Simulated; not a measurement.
# GdOsC2: Hubbard U from linear response

Wanted: U for Gd in GdOsC2 without fitting to experiment.

Calculated with an electronic-structure code; functionals named at each step; plane waves, U on orthogonalised atomic orbitals unless named otherwise, collinear spin, no spin–orbit coupling.

## 1. Starting point

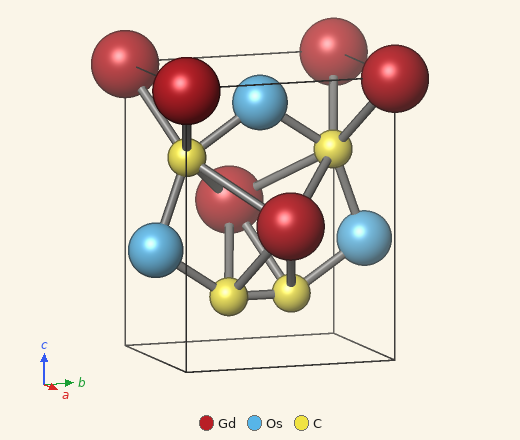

The starting structure, seen slightly off an axis (gadolinium red, osmium blue, carbon yellow). This picture shows the conventional cell, with its axes. Some periodic images of atoms are drawn too.

This cell was built for the study (invented: GdFeC2 (Amm2) with Os for Fe), not taken from an experiment; the compound need not form in this structure.

The cell was relaxed beforehand under PBEsol with U = 7.2 eV on Gd f, ortho-atomic projectors, from parallel moments.

## 2. Choosing the state

The response depends on the magnetic state, so a state is chosen first, with a typed U.

3 starts were run under PBE with U = 6.12 eV on Gd f, ortho-atomic projectors; the lowest per atom is taken, and its run is shown. Energies are taken at zero occupation width.

input.yaml reads:

```yaml
crystal:
  lattice:
    - [7.611799442, 0.0, 0.0]
    - [0.0, 2.368044311, 3.061566808]
    - [3.805899721, -2.368044311, 3.061566808]
  atoms:
    - { symbol: Gd, position: [0.5035069525, 0.992986095, 0.992986095], spin: 7.0 }
    - { symbol: Gd, position: [0.0035069525, 0.992986095, 0.992986095], spin: -7.0 }
    - { symbol: Os, position: [0.058330415, 0.38333917, 0.38333917] }
    - { symbol: Os, position: [0.558330415, 0.38333917, 0.38333917] }
    - { symbol: C, position: [0.8230496075, 0.554771459, 0.853900785] }
    - { symbol: C, position: [0.3230496075, 0.554771459, 0.853900785] }
    - { symbol: C, position: [0.9726142705, 0.853900785, 0.554771459] }
    - { symbol: C, position: [0.4726142705, 0.853900785, 0.554771459] }
magnetization:
  spin_polarized: true
kpoints:
  mp_grid: { grid: [10, 10, 10] }
hamiltonian:
  xc: pbe
  hubbard:
    sites: [{ species: Gd, l: f, u_eff: 6.12 }]
    projectors: ortho-atomic
scf:
  occupations: { method: fermi_dirac, width: 0.1 }
output:
  eigenvalues: true
```

Started as:

```
dft run input.yaml --threads 4 --pin off --max-ram 8192MiB --backend cpu --events-out ev --progress --plain --runs-dir out
```

Numbers of over 12 decimals in the logs are rounded to 6 here.

Output:

```text
Engine: dft, aarch64-unknown-linux-gnu
Pseudopotentials: kind: paw
Pseudopotential: Gd, paw, valence charge 18, recommended cutoff 420 eV (normal), Gd.paw
Pseudopotential: Os, paw, valence charge 16, recommended cutoff 420 eV (normal), Os.paw
Pseudopotential: C, paw, valence charge 4, recommended cutoff 420 eV (normal), C.paw
Functional definition: PBE
  parameter kappa = 0.804
  parameter beta = 0.066725
  exchange = pbe_x(kappa = kappa, mu = beta*pi^2/3)
  correlation = pbe_c(beta = beta)
Crystal: 8 atoms, lattice volume = 110.370 Å³
Basis set: ecut = 420 eV, 2129 PW (Γ)
Bands: 59, of which v1, the nominal top of the filled ones, is band 42 counted from 1 (41 counted from 0)
Symmetry: 2 space group operations
Space group: Cm (ITA 8), of the structure as read, at distance tolerance 4.8e-5 Å
Magnetic group: BNS 8.36 (UNI 43), of the structure as read, at distance tolerance 4.8e-5 Å
k-points: 282 of 1000 (time reversal used)
Non-local potential: Gd, projectors of the file, l = 0: 3, l = 1: 2, l = 2: 2, l = 3: 3
Non-local potential: Os, projectors of the file, l = 0: 3, l = 1: 2, l = 2: 2, l = 3: 1
Non-local potential: C, projectors of the file, l = 0: 2, l = 1: 2, l = 2: 1
PAW form: soft (Blöchl's): semilocal exchange-correlation on the pseudo side does not see the compensation charge
PAW one-centre angular grid: Gd, 590 points (default); XC on 64 Gauss nodes
PAW one-centre angular grid: Os, 590 points (default); XC on 64 Gauss nodes
PAW one-centre angular grid: C, 110 points (default); XC on 64 Gauss nodes
[...]
Per-site moments (μB) at R_I (Å): [(6.989289, 1.110448), (-6.989289, 1.110448), (-1.3707153226261627e-16, 0.820442), (4.4776915209766094e-17, 0.820442), (-9.555807868166943e-17, 0.584390), (4.051881177413901e-17, 0.584390), (-1.1191447804266016e-16, 0.584390), (1.7136150067997967e-16, 0.584390)]
Free energy (F): -42437.158973 eV
Harris-Foulkes:  -42437.158973 eV  (|F-HF|=8.91e-9)
Internal energy: -42437.031344 eV  (E = F + TS)
E sigma→0 (E₀):  -42437.095159 eV
Entropy (-TS):   -0.127630 eV (-15.954 meV/atom)
Fermi energy:    16.754745 eV
--- Per-component energies (eV) ---
  E_band       = -243.992972
  E_kinetic    = 2298.590304
  E_local      = -6344.525458  (includes V_loc(G=0)·N_el)
  E_nonlocal   = 673.603523
  E_hartree    = 2568.859311
  E_xc         = -1197.650160
  E_vxc        = -1319.290573  (∫ρ·V_xc dr)
  E_hubbard    = 0.321559  (on-site DFT+U / exact-exchange correction)
  E_vhub       = -42.427402  (the Hubbard potential's part of the band-sum identity)
  E_paw        = -31314.685692  (= ΣΔE_a)
  E_vpaw       = -647.662365  (= ΣTr[D̂ρ^β])
  E_aug_tail   = -0.000135  (compensation charges beyond the density's cutoff)
  E_ewald      = -9121.544597
  E_smearing   = -0.127630  (= −TS)
  E_closure    = 0.000000  (closes the sum)
  Σ components = -42437.158973   (vs F -42437.158973, Δ=0.00e0)
--- Band table (eV; the first three rows and the last of 564) ---
  k-point 0 ↑: bands = [... 38 lower, 15.1939, 15.4210, 16.1141, 16.8948, 17.3329, 17.5618, 18.1226, 18.1440, ... 13 higher]
  k-point 1 ↑: bands = [... 38 lower, 15.1190, 15.1235, 16.1431, 17.0481, 17.1236, 17.4076, 18.1334, 18.3721, ... 13 higher]
  k-point 2 ↑: bands = [... 38 lower, 14.5808, 14.9865, 16.1929, 16.7795, 17.0531, 17.4763, 18.2201, 18.8700, ... 13 higher]
  k-point 281 ↓: bands = [... 38 lower, 14.5309, 15.2812, 15.5795, 16.9110, 17.0577, 17.9762, 18.5639, 19.2556, ... 13 higher]
Occupation matrices written to <dir>
[key lines of the parts left out:]
SCF converged after 11 iterations
Magnetization: 0.0000 μB (42.0000 up, 42.0000 down)
```

Run time: 78 s. Hardware: 4 threads of Arm Neoverse V2, shared host; peak memory 2.7 GiB; 5.1 min of CPU time.

| start | atoms | final state | energy (meV an atom) |
| --- | --- | --- | --- |
| parallel + | 4 | ferromagnetic | 0.2 |
| compensated q=(0,0,1/2) +− | 8 | antiferromagnetic | 0.5 |
| compensated q=(1/2,0,1/2) +− | 8 | antiferromagnetic | 0.0 |

Spin moment in the sphere by atom:

| atom | spin moment in the sphere (μB) |
| --- | --- |
| Gd1 | 6.99 |
| Gd2 | -6.99 |
| Os3 | 0.00 |
| Os4 | 0.00 |
| C5 | 0.00 |
| C6 | 0.00 |
| C7 | 0.00 |
| C8 | 0.00 |

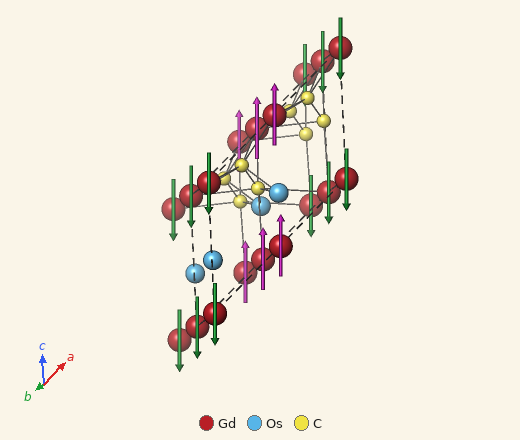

Spin moment in the sphere as arrows, the longest 6.99 μB. Up and down stand for the sign. Arrows give size and sign along the axis of quantisation, drawn up and down the page. The two directions have two colours. Bonds to atoms that aren't drawn are left out. 1×2×1 cells are drawn. Some periodic images of atoms are drawn too.

Spin density of the compensated q=(0,0,1/2) +− start:

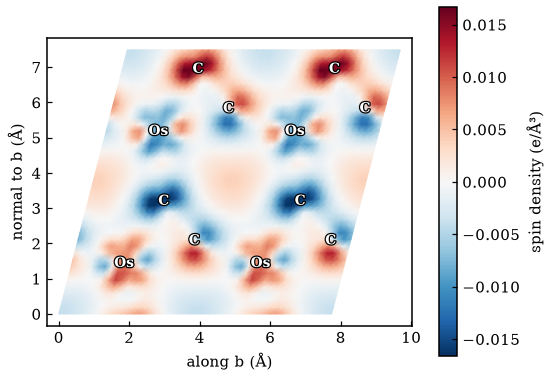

Spin density in the bc plane at fractional x = 0.500, with atoms of Os and C within 0.2 Å of it.

## 3. PBE

A run without U, to see what the plain functional makes of this start.

Changes to input.yaml since step 2:

```diff
@@ -6,4 +6,4 @@
   atoms:
-    - { symbol: Gd, position: [0.5035069525, 0.992986095, 0.992986095], spin: 7.0 }
-    - { symbol: Gd, position: [0.0035069525, 0.992986095, 0.992986095], spin: -7.0 }
+    - { symbol: Gd, position: [0.5035069525, 0.992986095, 0.992986095], spin: 7.7 }
+    - { symbol: Gd, position: [0.0035069525, 0.992986095, 0.992986095], spin: -7.7 }
     - { symbol: Os, position: [0.058330415, 0.38333917, 0.38333917] }
@@ -17,8 +17,5 @@
 kpoints:
-  mp_grid: { grid: [10, 10, 10] }
+  mp_grid: { grid: [11, 11, 11] }
 hamiltonian:
   xc: pbe
-  hubbard:
-    sites: [{ species: Gd, l: f, u_eff: 6.12 }]
-    projectors: ortho-atomic
 scf:
```

Output:

```text
[...]
Crystal: 8 atoms, lattice volume = 110.370 Å³
Basis set: ecut = 420 eV, 2129 PW (Γ)
Bands: 60, of which v1, the nominal top of the filled ones, is band 42 counted from 1 (41 counted from 0)
Symmetry: 2 space group operations
[...]
k-points: 366 of 1331 (time reversal used)
[...]
Starting moments: Σ|m| = 15.4 μB on 2 of 8 sites
[...]
SCF iter   1: F=—  HF=-42440.709581 eV  |F-HF|=—  |Δ(HF+E_count)|=         —  Δρ=5.27e-2 (↑5.27e-2 ↓5.27e-2)  dr2=1.85e1  dr2_m=1.17e-1  M=0.000 μB ∫|m|=13.814 μB  β_m=0.30  ethr=3.10e-3  ⟨swp⟩=6.0  Hψ=75724  notcnv=0  defer=42
[...]
SCF iter  12: F=-42437.804347 eV  HF=-42437.804347 eV  |F-HF|=3.72e-8  |Δ(HF+E_count)|=   8.70e-9  Δρ=3.15e-6 (↑3.15e-6 ↓3.15e-6)  dr2=3.38e-8  dr2_m=4.02e-9  M=0.000 μB ∫|m|=14.068 μB  ethr=5.10e-11  ⟨swp⟩=9.7  Hψ=74374  notcnv=0
SCF 1 converged in 12 iterations: F = -42437.804347 eV  dr2 = 3.38e-8
[...]
SCF converged after 12 iterations
Magnetization: 0.0000 μB (42.0000 up, 42.0000 down)
Absolute magnetization: 14.0740 μB (∫|ρ↑−ρ↓|, with the PAW one-centre terms)
[...]
Per-site moments (μB) at R_I (Å): [(6.832800, 1.110448), (-6.832800, 1.110448), (-2.2359196426457445e-16, 0.820442), (6.591543662695365e-17, 0.820442), (-1.4452036732817925e-16, 0.584390), (2.1197116673714444e-16, 0.584390), (-1.0135430787083057e-16, 0.584390), (7.116628896567798e-17, 0.584390)]
Free energy (F): -42437.804347 eV
[...]
Internal energy: -42437.671554 eV  (E = F + TS)
E sigma→0 (E₀):  -42437.737951 eV
Entropy (-TS):   -0.132792 eV (-16.599 meV/atom)
Fermi energy:    16.634721 eV
[...]
--- Band table (eV; the first three rows and the last of 732) ---
  k-point 0 ↑: bands = [... 38 lower, 15.0862, 15.3570, 16.0273, 16.7316, 17.2126, 17.4310, 17.4747, 17.5875, ... 14 higher]
  k-point 1 ↑: bands = [... 38 lower, 15.0382, 15.1159, 16.0463, 16.8123, 17.0759, 17.3515, 17.4934, 17.5678, ... 14 higher]
  k-point 2 ↑: bands = [... 38 lower, 14.5604, 14.9329, 16.0798, 16.7938, 17.0075, 17.0417, 17.5525, 17.5991, ... 14 higher]
  k-point 365 ↓: bands = [... 38 lower, 14.3630, 14.9979, 15.7342, 16.1347, 16.7269, 17.4942, 17.5662, 17.5763, ... 14 higher]
```

Wall time 1.8 min (4 threads); peak memory 2.6 GiB; 6.9 min of CPU time.

Numbers from this step:

* magnetization: 0 μB
* final state: antiferromagnetic
* largest moment: 6.833 μB

## 4. PBE, one cell

The cheapest recipe shifts the site in the one cell.

Changes to input.yaml since step 3:

```diff
@@ -17,5 +17,8 @@
 kpoints:
-  mp_grid: { grid: [11, 11, 11] }
+  mp_grid: { grid: [7, 7, 7] }
 hamiltonian:
   xc: pbe
+  hubbard:
+    sites: [{ species: Gd, l: f, u_eff: linear-response }]
+    projectors: ortho-atomic
 scf:
```

Output:

```text
[...]
davidson cushion auto → off  (block headroom 18 ≥ Hubbard manifold empty extent 7; pin scf.eigensolver.cushion to override)
LR-U cycle 1: input U_eff = [0.000, 0.000] eV
Crystal: 8 atoms, lattice volume = 110.370 Å³
Basis set: ecut = 420 eV, 2129 PW (Γ)
Bands: 60, of which v1, the nominal top of the filled ones, is band 42 counted from 1 (41 counted from 0)
Symmetry: 2 space group operations
[...]
k-points: 100 of 343 (time reversal used)
[...]
Starting moments: Σ|m| = 15.4 μB on 2 of 8 sites
[...]
SCF iter   1: F=—  HF=-42438.768992 eV  |F-HF|=—  |Δ(HF+E_count)|=         —  Δρ=1.88e-1 (↑1.88e-1 ↓1.88e-1)  dr2=1.79e2  dr2_m=6.71e0  M=0.000 μB ∫|m|=9.285 μB  β_m=0.30  ethr=1.00e-1  ⟨swp⟩=3.6  Hψ=15879  notcnv=0
[...]
SCF iter   7: F=—  HF=-42436.247121 eV  |F-HF|=—  |Δ(HF+E_count)|=    1.49e0  Δρ=6.28e-3 (↑6.28e-3 ↓6.28e-3)  dr2=1.77e-1  dr2_m=3.43e-3  M=0.000 μB ∫|m|=14.086 μB  β_m=0.30  ethr=8.61e-4  ⟨swp⟩=4.5  Hψ=13521  notcnv=0  defer=29
[...]
spin-set hold released at iteration 7 (site moments contracting): the magnetisation degrees of freedom join the quasi-Newton model from the next iteration; the mixer history was flushed
SCF iter   8: F=—  HF=-42437.022543 eV  |F-HF|=—  |Δ(HF+E_count)|=   7.75e-1  Δρ=3.15e-3 (↑3.15e-3 ↓3.15e-3)  dr2=3.64e-2  dr2_m=3.08e-3  M=0.000 μB ∫|m|=14.050 μB  β_m=0.65  ethr=2.11e-4  ⟨swp⟩=3.9  Hψ=13232  notcnv=0  defer=14
[...]
SCF iter  21: F=-42437.804329 eV  HF=-42437.804329 eV  |F-HF|=2.18e-11  |Δ(HF+E_count)|=  4.37e-11  Δρ=2.97e-8 (↑2.97e-8 ↓2.97e-8)  dr2=4.42e-12  dr2_m=3.47e-13  M=0.000 μB ∫|m|=14.069 μB  ethr=1.63e-12 (applied; sched 1.00e-12)  ⟨swp⟩=2.0  Hψ=10483  notcnv=0
SCF 1 converged in 21 iterations: F = -42437.804329 eV  dr2 = 4.42e-12
[...]
Starting moments: Σ|m| = 15.4 μB on 2 of 8 sites; this step starts from the density that it was given
[...]
the translation (0.5, 0, 0) carries every atom to within crystal.symmetry.tolerance of an atom of its element with the starting moment reversed, but both spin channels are solved: the Hamiltonian holds a term that the translation does not carry onto itself
[...]
SCF 2 converged in 10 iterations: F = -42437.714537 eV  dr2 = 5.49e-12
[...]
SCF 3 converged in 10 iterations: F = -42437.894137 eV  dr2 = 6.04e-12
LR-U cycle 1: largest |computed − input| of the U and V asked for = 4.6332 eV
LR-U result after 1 cycle(s), on one cell, whose images are shifted too, at d_alpha = 0.0125 eV:
  orbit [0]: n₀ = 7.1840, χ₀ = -0.2131 eV⁻¹, χ = -0.1072 eV⁻¹, U = 4.633 eV, projected Ū = 4.633 eV over the magnetic orbit of site 0 (written back: yes)
[...]
Signs of the perturbation — the screened responses to the two lie 0.24 % off their mean on orbit [0]
[...]
SCF 4 converged in 13 iterations: F = -42437.247829 eV  dr2 = 5.67e-8
SCF converged after 13 iterations
Magnetization: 0.0000 μB (42.0000 up, 42.0000 down)
Absolute magnetization: 14.3788 μB (∫|ρ↑−ρ↓|, with the PAW one-centre terms)
[...]
Per-site moments (μB) at R_I (Å): [(6.974974, 1.110448), (-6.974974, 1.110448), (-1.0367360760811861e-16, 0.820442), (1.743764395561902e-17, 0.820442), (-3.194990058874381e-17, 0.584390), (-1.1890133056348156e-17, 0.584390), (1.4809100481192114e-16, 0.584390), (-1.8201333565892562e-16, 0.584390)]
Free energy (F): -42437.247829 eV
[...]
Internal energy: -42437.124755 eV  (E = F + TS)
E sigma→0 (E₀):  -42437.186292 eV
Entropy (-TS):   -0.123074 eV (-15.384 meV/atom)
Fermi energy:    16.740315 eV
[...]
--- Band table (eV; the first three rows and the last of 200) ---
  k-point 0 ↑: bands = [... 38 lower, 15.1811, 15.4121, 16.1039, 16.8796, 17.3250, 17.5621, 18.0743, 18.1213, ... 14 higher]
  k-point 1 ↑: bands = [... 38 lower, 14.8472, 15.0518, 16.1520, 16.9648, 17.1791, 17.2575, 18.1583, 18.4630, ... 14 higher]
  k-point 2 ↑: bands = [... 38 lower, 14.5844, 15.0649, 16.2406, 16.6350, 16.8553, 17.8833, 18.2555, 18.7608, ... 14 higher]
  k-point 99 ↓: bands = [... 38 lower, 14.4710, 15.0054, 15.7637, 16.3818, 17.0172, 18.1136, 18.3411, 19.0381, ... 14 higher]
Occupation matrices written to <dir>
```

Wall time 2.8 min (4 threads); peak memory 1.5 GiB; 11 min of CPU time.

The response of each shell:

| site | electrons | χ₀ (1/eV) | χ (1/eV) | U (eV) |
| --- | --- | --- | --- | --- |
| Gd1 | 7.184 | -0.2131 | -0.1072 | 4.63 |
| Gd2 | 7.184 | -0.2131 | -0.1072 | 4.63 |

For Gd1 the on-site elements alone give 1/χ₀ − 1/χ = 4.64 eV, the inverses of the full matrices 4.62 eV, and the program reports 4.63 eV, after an interpolation towards a dense mesh that it makes on unshifted meshes and on single cells of several shells. The state, moments and gap printed next belong to the closing SCF at this U.

Numbers from this step:

```
magnetization  : 0 μB
final state    : antiferromagnetic
largest moment : 6.975 μB
```

U on Gd is 4.63 eV. All images of the site are shifted together here, so the value is not converged.

(Part 1 of 2 ends here.)

[Logs and program files are shortened in this print: banners, set-up blocks, solver, clock and traceback lines can be left out without a mark of their own.]

[Logs are printed without paths, hosts, clocks, repeated set-up lines and the standing remarks that a program may print on its own settings, such as how far it seeks lower states.]

[Hosts, paths, dates, database ids (printed as entryN), source tags and the programs' standing remarks are cut or masked in the printed files.]

[Where a cell is said to come from a database of computed structures, the database is the Materials Project.]
